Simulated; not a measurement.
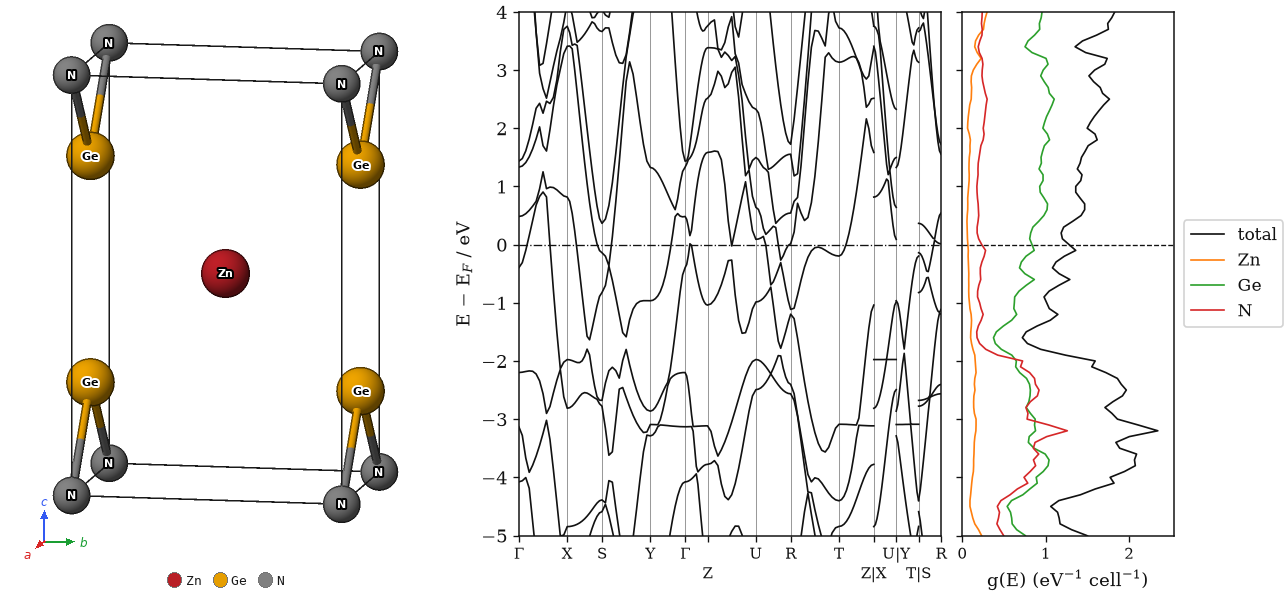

Band structure and density of states, beside the structure. Energies are counted from the Fermi level. The partial curves are projected on Löwdin-orthogonalised atomic shells.

Calculation on ZnGe2N, space group Pmmm (No. 47), 4 atoms in the cell.

DFT PBE, scalar-relativistic, plane waves, PAW, no spin polarisation, 16×12×8 k mesh, Gaussian smearing of 0.1 eV.

Does this material conduct, going by its bands?

A metal: 3 bands cross the Fermi level along this path.

What is the density of states at the Fermi level?

The density of states at the Fermi level is about 1.2 per eV and cell (mean within 0.25 eV), or 0.31 per atom.

Which levels at U lie nearest to the Fermi level?

At U the nearest levels lie 0.99 eV below and 0.09 eV above the Fermi level.

What carries the states at the Fermi level?

By projected weight, the states within 0.3 eV of the Fermi level are Ge (75 %) and N (20 %).

The structure is an invented one, so it need not be a known or stable phase. The electron count is odd and the run has no spin polarisation, so a magnetic state may lie lower.

Run time: the PBE single point behind this (4 atoms in its input) needed 2.1 min of wall time on one thread of Arm Neoverse V2, with a peak memory of 0.98 GiB. Launch command: `dft run input.yaml --threads 1 --pin off --max-ram 2560MiB --backend cpu --events-out ev --progress --plain --runs-dir out`. The host was shared, and the program was a development build.
